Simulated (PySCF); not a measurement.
# Ways to converge the SCF of BeSn (triplet)

Aim: find out which solver settings change the answer for BeSn (triplet).

Method: method and basis as typed in the scripts; program: PySCF 2.14.0.

8 further runs of the same task are left out: 1 for a known fault of the program, 7 that didn't finish.

## Step 1: Starting geometry

BeSn (triplet): 2 atoms, charge 0, spin multiplicity 3.

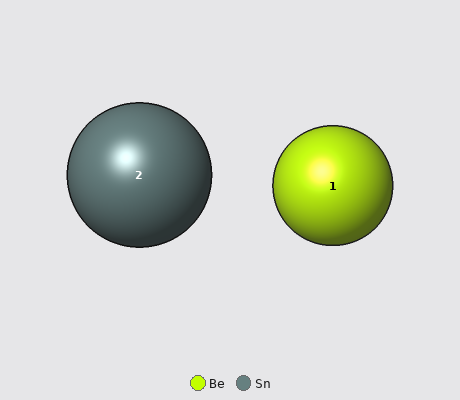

Start geometry, drawn with beryllium green, tin teal; atoms are numbered from 1 in the order of the file.

## Step 2: The run that the others are compared with

input.py

```python
from pyscf import gto, dft
from pyscf.geomopt.geometric_solver import optimize

mol = gto.M(
    atom='Be 0 0 0; Sn 0 0 2.079',
    basis='sbkjc',
    ecp={'Be': 'sbkjc', 'Sn': 'sbkjc'},
    charge=0,
    spin=2,
    verbose=4,
)
mf = dft.UKS(mol, xc='m06l')
mf.kernel()
g = mf.nuc_grad_method()
g.grid_response = True
mol_eq = optimize(g.as_scanner(), maxsteps=30)
print('optimised geometry (angstrom)')
print(mol_eq.tostring('raw'))
print('orbital energies (hartree):', [e[max(0, n-3):n+3].round(4) for e, n in zip(mf.mo_energy, mol.nelec)])
```

Command:

```bash
> OMP_NUM_THREADS=1 python input.py
```

The log of this run is left out.

In short: at the starting geometry E(SCF) = -4.350972 Eh, 11 cycles, ⟨S²⟩ = 2.003, optimised bond 2.390 Å in 6 steps; the optimisation lowers the energy by 0.492 eV.

The triplet is typed in the script; nothing here shows that it is the ground state.

## Step 3: Smearing width 0.005 hartree

Run 1 changes smearing width: none → 0.005 hartree; step after the SCF: optimize → none.

input.py

```python
from pyscf import gto, dft, scf

mol = gto.M(
    atom='Be 0 0 0; Sn 0 0 2.079',
    basis='sbkjc',
    ecp={'Be': 'sbkjc', 'Sn': 'sbkjc'},
    charge=0,
    spin=2,
    verbose=4,
)
mf = dft.UKS(mol, xc='m06l')
mf = scf.addons.smearing_(mf, sigma=0.005, method='fermi')
mf.kernel()
mf.dip_moment()
print('orbital energies (hartree):', [e[max(0, n-3):n+3].round(4) for e, n in zip(mf.mo_energy, mol.nelec)])
```

Command:

```bash
> OMP_NUM_THREADS=1 python input.py
```

Output:

```text
PySCF version 2.14.0

[INPUT] verbose = 4
[INPUT] num. atoms = 2
[INPUT] num. electrons = 6
[INPUT] charge = 0
[INPUT] spin (= nelec alpha-beta = 2S) = 2
[INPUT] symmetry False subgroup None
[INPUT] Mole.unit = angstrom
[INPUT] Symbol           X                Y                Z      unit          X                Y                Z       unit  Magmom
[INPUT]  1 Be     0.000000000000   0.000000000000   0.000000000000 AA    0.000000000000   0.000000000000   0.000000000000 Bohr   0.0
[INPUT]  2 Sn     0.000000000000   0.000000000000   2.079000000000 AA    0.000000000000   0.000000000000   3.928740612971 Bohr   0.0

nuclear repulsion = 2.0362759438961
number of shells = 8
number of NR pGTOs = 36
number of NR cGTOs = 16
basis = sbkjc
ecp = {'Be': 'sbkjc', 'Sn': 'sbkjc'}

******** <class 'pyscf.scf.smearing.SmearingUKS'> ********
method = SmearingUKS
initial guess = minao
damping factor = 0
level_shift factor = 0
DIIS = <class 'pyscf.scf.diis.CDIIS'>
diis_start_cycle = 1
diis_space = 8
diis_damp = 0
SCF conv_tol = 1e-09
SCF conv_tol_grad = None
SCF max_cycles = 50
direct_scf = True
direct_scf_tol = 1e-13
number electrons alpha = 4  beta = 2
XC library pyscf.dft.libxc version 7.0.0
    S. Lehtola, C. Steigemann, M. J.T. Oliveira, and M. A.L. Marques.,  SoftwareX 7, 1–5 (2018)
XC functionals = m06l
    Y. Zhao and D. G. Truhlar.,  J. Chem. Phys. 125, 194101 (2006)
    Y. Zhao and D. G. Truhlar.,  J. Chem. Phys. 125, 194101 (2006)
    Y. Zhao and D. G. Truhlar.,  Theor. Chem. Acc. 120, 215 (2008)
radial grids:
    Treutler-Ahlrichs [JCP 102, 346 (1995); DOI:10.1063/1.469408] (M4) radial grids

becke partition: Becke, JCP 88, 2547 (1988); DOI:10.1063/1.454033
pruning grids: <function nwchem_prune>
grids dens level: 3
symmetrized grids: False
atomic radii adjust function: <function treutler_atomic_radii_adjust>
small_rho_cutoff = 0
Set gradient conv threshold to 3.16228e-05
tot grids = 35680
init E= -4.235744556213
    sigma = 0.005  Optimized mu = -0.108403792554  entropy = 2.82162560485
    Total E(T) = -4.30250320641338  Free energy = -4.31661133443764  E0 = -4.30955727042551
cycle= 1 E= -4.30250320641338  delta_E= -0.0668  |g|= 0.252  |ddm|= 1.59
    sigma = 0.005  Optimized mu = -0.15758865469  entropy = 2.96832700339
    Total E(T) = -4.14923414896996  Free energy = -4.16407578398693  E0 = -4.15665496647845
cycle= 2 E= -4.14923414896996  delta_E= 0.153  |g|= 0.522  |ddm|= 0.941
    sigma = 0.005  Optimized mu = -0.155413570504  entropy = 2.79576785615
    Total E(T) = -4.32678926317713  Free energy = -4.34076810245789  E0 = -4.33377868281751
cycle= 3 E= -4.32678926317713  delta_E= -0.178  |g|= 0.0431  |ddm|= 0.698
    sigma = 0.005  Optimized mu = -0.149829912105  entropy = 2.79744363579
    Total E(T) = -4.32708021635073  Free energy = -4.34106743452967  E0 = -4.3340738254402
cycle= 4 E= -4.32708021635073  delta_E= -0.000291  |g|= 0.0345  |ddm|= 0.143
    sigma = 0.005  Optimized mu = -0.152136766948  entropy = 2.78880778556
    Total E(T) = -4.3278161134154  Free energy = -4.34176015234319  E0 = -4.33478813287929
cycle= 5 E= -4.3278161134154  delta_E= -0.000736  |g|= 0.00925  |ddm|= 0.0506
    sigma = 0.005  Optimized mu = -0.15029131023  entropy = 2.78555735453
    Total E(T) = -4.32787870537665  Free energy = -4.34180649214932  E0 = -4.33484259876298
cycle= 6 E= -4.32787870537665  delta_E= -6.26e-05  |g|= 0.000324  |ddm|= 0.0293
    sigma = 0.005  Optimized mu = -0.150229975968  entropy = 2.78518479171
    Total E(T) = -4.32788062958366  Free energy = -4.34180655354222  E0 = -4.33484359156294
cycle= 7 E= -4.32788062958366  delta_E= -1.92e-06  |g|= 0.00011  |ddm|= 0.00228
    sigma = 0.005  Optimized mu = -0.150241580328  entropy = 2.7851563995
    Total E(T) = -4.32788078002351  Free energy = -4.34180656202102  E0 = -4.33484367102226
cycle= 8 E= -4.32788078002351  delta_E= -1.5e-07  |g|= 1.6e-05  |ddm|= 0.000518
    sigma = 0.005  Optimized mu = -0.150242168139  entropy = 2.78514847115
    Total E(T) = -4.32788081983518  Free energy = -4.34180656219092  E0 = -4.33484369101305
cycle= 9 E= -4.32788081983518  delta_E= -3.98e-08  |g|= 6.72e-07  |ddm|= 9.03e-05
    sigma = 0.005  Optimized mu = -0.150242129987  entropy = 2.78514843774
    Total E(T) = -4.32788082000247  Free energy = -4.34180656219117  E0 = -4.33484369109682
cycle= 10 E= -4.32788082000247  delta_E= -1.67e-10  |g|= 4.06e-08  |ddm|= 4.93e-06
    sigma = 0.005  Optimized mu = -0.150242154855  entropy = 2.78514845912
    Total E(T) = -4.32788081989558  Free energy = -4.34180656219117  E0 = -4.33484369104338
Extra cycle  E= -4.32788081989558  delta_E= 1.07e-10  |g|= 1.24e-08  |ddm|= 1.33e-07
converged SCF energy = -4.32788081989558  <S^2> = 0  2S+1 = 1
Dipole moment(X, Y, Z, Debye):  0.00000, -0.00000, -1.46203
orbital energies (hartree): [array([-0.2152, -0.1502, -0.1502, -0.1144, -0.0218, -0.0218]), array([-0.4151, -0.2152, -0.1502, -0.1502, -0.1144])]
```

Wall time 1.8 s (1 thread of Arm Neoverse V1, shared host).

Result: E(SCF) = -4.327881 Eh (+0.6284 eV from the base), 10 cycles, μ = 1.46 D.

Smearing with one chemical potential does not keep the typed spin. The bond length is a typed value, not an optimised one. The energy is that at the smeared occupations, without the entropy term. Smearing with one chemical potential need not keep the typed spin, and ⟨S²⟩ has no meaning at fractional occupations.

(Part 1 of 2 ends here.)
